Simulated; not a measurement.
# Where Hf_Ca puts its levels in the gap of CaO (Fm-3m), part 2 of 2

Aim: at which Fermi levels does Hf_Ca in CaO (Fm-3m) change its charge? The model is a cell of 54 host atoms with 1 Ca taken out and 1 Hf put in.

Place-levels on r2SCAN runs: charge-transition levels and formation energies with image-charge correction and potential alignment at the atomic sites; PAW set soft_1.

So far: Starting point; The runs of each charge state; Placing the levels, r2SCAN.

## (3) Placing the levels, r2SCAN (continued)

Levels between the charges placed, in eV above the valence top:

```
        gap (eV)  (+2/+1)  (+1/0)  (0/−1)
r2SCAN      4.20     4.01    4.21    4.26
```

Corrections by state:

```
charge  moment (μB)  image terms and alignment (eV)  band filling (eV)  ε used  over the lowest of its charge, as the program ranks them, band filling apart (eV)
    +2          0.0                           1.086                  -   16.67                                                                              0.000
    +1          1.0                           0.446                  -   16.67                                                                              0.000
     0          0.0                           0.000                  -       -                                                                              0.000
    −1          1.0                          -0.213             -0.419   16.67                                                                              0.000
     0          2.0                           0.000                  -       -                                                                              0.261
```

The charged structures listed were also run neutral, and place-levels reads from each pair, by the potential or the spins, how wide the charge is by which they differ; that can be the carrier of either run.

```
charge  rms radius (Å)  spread where it is widest against the cell (Å)  wide from (Å)  reading
    +2             6.3                                            3.66           1.44     wide
    +1             5.9                                            3.43           1.44     wide
    −1             2.9                                            1.73           1.44     wide
```

The neutral runs of these pairs need not share the spin of the lowest neutral state, and very wide values only mean spread over the cell.

From the program's caveats on the states, each cut to its opening words:

- charge +2: it parts from the run at its places by a charge that spreads by about 3.7 Å along one vector (1.4 Å or more is wide), by its potential at epsilon 3.85, taken [...]
- charge +2, +1 (1 μB), 0, −1 (1 μB), 0 (2 μB): its alignment with the host at atomic sites is doubtful: the cell is too small to show whether the defect's potential has decayed: take a larger one
- charge +1 (1 μB): how wide its charge is, is not read beside other atoms or cores, and a band state would take no correction
- charge +1 (1 μB): its moments are held at its close (magnetization.spin_locking), by a field of 0.065 eV a Bohr magneton, and its energy and levels are of the state that this [...]
- charge +1 (1 μB), −1 (1 μB), 0 (2 μB): flagged: stability check not made
- charge −1 (1 μB): it parts from the run at its places by a charge that spreads by about 1.7 Å along one vector (1.4 Å or more is wide), by the spins about the atoms, where the [...]
- charge −1 (1 μB): a band-filling correction moves a carrier to the host's band edge, which changes its energy by -0.419 eV
- charge −1 (1 μB): its moments are held at its close (magnetization.spin_locking), by a field of 0.068 eV a Bohr magneton, and its energy and levels are of the state that this [...]
- charge 0 (2 μB): its moments are held at its close (magnetization.spin_locking), by a field of 0.221 eV a Bohr magneton, and its energy and levels are of the state that this [...]

Chemical potentials of the elements' reference phases, run alike. Formation energy by charge state (elemental references; gap 4.20 eV):

```
charge  at valence top (eV)  at conduction bottom (eV)  correction included (eV)
    +2                -5.76                       2.63                      1.09
    +1                -1.75                       2.45                      0.45
     0                 2.46                       2.46                      0.00
    −1                 6.73                       2.53                     -0.63
```

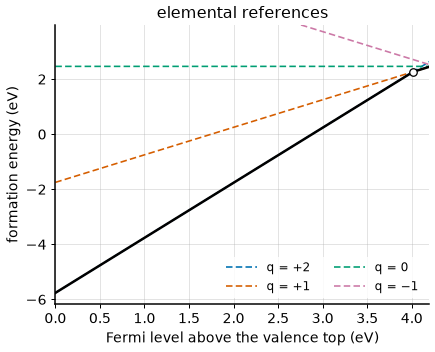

Formation energy against Fermi level; the thick line follows the lowest charge state and circles mark the transition levels.

## (4) Effect of the sampling

The relaxations' own energies give the levels at their sampling, for comparison.

File levels.relax_mesh.yaml:

```yaml
host:
  run: host.relax.run
states: [qm1_M1.relax.run, q0.relax.run, qp1_M1.relax.run, qp2.relax.run, q0_M2.relax.run]
chemical_potentials:
  Ca:
    energy: -1821.671293
    dataset: <sha256 of the dataset>
  Hf:
    energy: -15733.791958
    dataset: "<sha256 of the dataset>"
```

Started as:

```console
$ dft place-levels levels.relax_mesh.yaml -- --threads 4 --pin off --max-ram 15073MiB
```

The program printed:

```text
(+2/+1) 4.101 eV above the valence edge, 0.082 eV under the conduction edge
(+1/0) 4.271 eV above the valence edge, in the conduction band
[...]
formation energy of charge +2: -5.751 eV with the Fermi level at the valence edge
formation energy of charge +1: -1.650 eV with the Fermi level at the valence edge
formation energy of charge 0: +2.621 eV with the Fermi level at the valence edge
formation energy of charge -1: +6.919 eV with the Fermi level at the valence edge
  edges by r2scan, gap 4.183 eV; the host is sampled to repeats of 10.17 Å
[... the lines on each state left out ...]
```

Run time: 0.13 s. Hardware: 4 threads of Arm Neoverse V2, shared host.

Levels between neighbouring charges, in eV above the valence top:

```
                        gap (eV)  (+2/+1)  (+1/0)  (0/−1)
one point at (¼, ¼, ¼)      4.18     4.10    4.27    4.30
  a 2×2×2 shifted mesh      4.20     4.01    4.21    4.26
```

Going from one point at (¼, ¼, ¼) to a 2×2×2 shifted mesh moves the levels that carry no band-filling term by up to 0.09 eV and formation energies against the elements by up to 0.19 eV; band-filling terms, which differ between samplings, are in these energies.

## (5) What came out

| Property | Result |
| --- | --- |
| gap of the host | 4.20 eV (r2SCAN) |
| level (plus 2/plus 1) | 4.01 eV above the valence top |
| level (plus 1/0) | 4.21 eV above the valence top, past the conduction bottom |
| level (0/minus 1) | 4.26 eV above the valence top, past the conduction bottom (4.68 eV above the valence top without the band-filling term) |
| lowest of the charges placed, just above the valence top (0.02 eV) | +2 |
| lowest of the charges placed, just below the conduction bottom (0.02 eV) | +1 |
| lowest formation energy at mid-gap of the charges run, elemental references | -1.56 eV |
| standing of these levels | doubtful, see below |

What this shows: Of the charges placed (−1, 0, +1 and +2), the lowest changes at 4.01 eV (+2/+1) above the valence top, in a gap of 4.20 eV. A neutral run at a charged structure lies 0.02 eV below the neutral state placed. Unless it holds a band carrier, charge 0 isn't at its lowest here, and with that energy the steps would read (+1/0) 4.19 eV and (0/−1) 4.28 eV, which can change which charges are lowest. (+2/+1) lies nearer to a band edge than the share of the finite-size correction in it (0.64 eV), and that correction holds for a localised charge alone. (+1/0) lies 0.02 eV from a band edge, less than the doubt on such levels. Charges above +2 were not placed, so these runs say nothing of levels that involve them. States placed: +2 at 0 μB; +1 at 1 μB; 0 at 0 μB and 2 μB; −1 at 1 μB. Other spin states or structures, where not listed, weren't placed. The program finds carriers beyond a band edge of the host and adds a band-filling term at charge −1 (-0.42 eV); steps to such a charge show no bound level, and a defect level inside a band would be read the same way. Hf is taken at its element; compounds, which aren't counted here, bound the chemical potentials and would shift these formation energies. Going from one point at (¼, ¼, ¼) to a 2×2×2 shifted mesh moves the levels that carry no band-filling term by up to 0.09 eV and formation energies against the elements by up to 0.19 eV; band-filling terms, which differ between samplings, are in these energies. The program doubts the alignment of potentials for at least one state, a sign that the cell is small. Keep in mind: r2SCAN makes the gap too small and tends to spread out bound carriers; where a gas molecule sets a chemical potential or the host's formation energy, its binding is uncorrected; spin–orbit coupling, which can matter with heavy atoms, is left out; force components of up to 0.36 eV/Å remain in a run at the final settings.

[Logs are printed without paths, hosts, clocks, repeated set-up lines and the standing remarks that a program may print on its own settings, such as how far it seeks lower states.]

[Hosts, paths, dates, database ids (printed as entryN), source tags and the programs' standing remarks are cut or masked in the printed files.]

[Where a table of states has a column of steps, it counts the stored structures, which are thinned; the runs took as many ionic steps or more.]

[A defect's name tells the site on which it was built; relaxed atoms can leave that site.]

[For some hosts the program warned that the k-mesh of the response run may be too coarse for force constants and the static dielectric constant; such warnings are not shown here.]
